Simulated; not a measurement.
Consider Au.

Input

```
crystal:
  lattice:
    - [0.0, 2.0856442657, 2.0856442657]
    - [2.0856442657, 0.0, 2.0856442657]
    - [2.0856442657, 2.0856442657, 0.0]
  atoms:
    - { symbol: Au, position: [0.0, 0.0, 0.0] }
kpoints:
  mp_grid: { grid: [15, 15, 15] }
  band_path:
    path:
      - [0.0, 0.0, 0.0]
      - [0.5, 0.0, 0.5]
      - [0.625, 0.25, 0.625]
      - [0.375, 0.375, 0.75]
      - [0.0, 0.0, 0.0]
      - [0.5, 0.5, 0.5]
      - [0.5, 0.25, 0.75]
      - [0.5, 0.0, 0.5]
    npoints: 5
scf:
  occupations: { method: fermi_dirac, width: 0.03 }
hamiltonian:
  xc: pbesol
  pseudopotentials: { kind: paw }
output:
  forces: true
  stress: true
  eigenvalues: true
  efg: { contact_densities: true }
  write_density: true
  write_potential: true
  elf: true
  volumetric_format: npy
```

Launched as:

```sh
dft run input.yaml --threads 1 --pin off --max-ram 2048MiB --backend cpu --events-out ev --progress --plain --runs-dir out
```

Below, planes, directions and counts refer to the conventional cell (a = 4.17 Å, b = 4.17 Å, c = 4.17 Å, α = 90.00°, β = 90.00°, γ = 90.00°).

Space group Fm-3m; a structure from a database of computed crystals, not necessarily the ambient phase; computed pressure about −9 GPa in this cell; computed without spin polarisation.

All numbers below come from DFT, PBEsol, PAW with the program's default frozen-core files, scalar-relativistic.

Q: What can the converged valence pseudo-density and electron localisation function tell about the bonding?

A: Au–Au (2.95 Å): ρ is about 0.26 e/Å³ halfway; the ELF is about 0.20 at the midpoint: no localised pair shows between them.

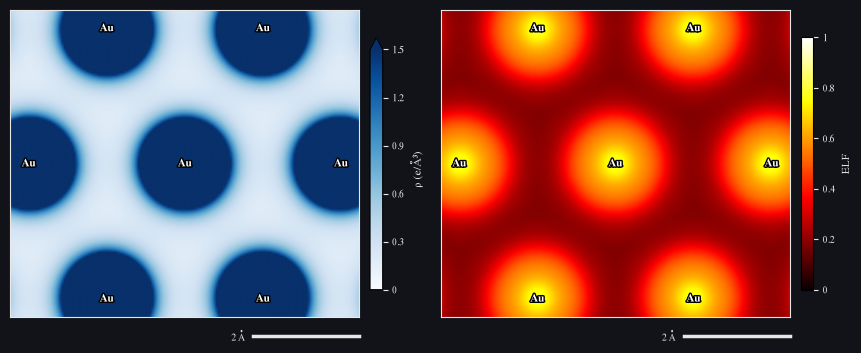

Computed valence pseudo-density and electron localisation function on the (111) plane of the conventional cell, in this order. 

Core electrons are frozen (PAW), and the valence fields are smoothed inside the atomic spheres.

The run behind this took 3.3 s of wall time on one thread (processor not recorded). The program was a development build.
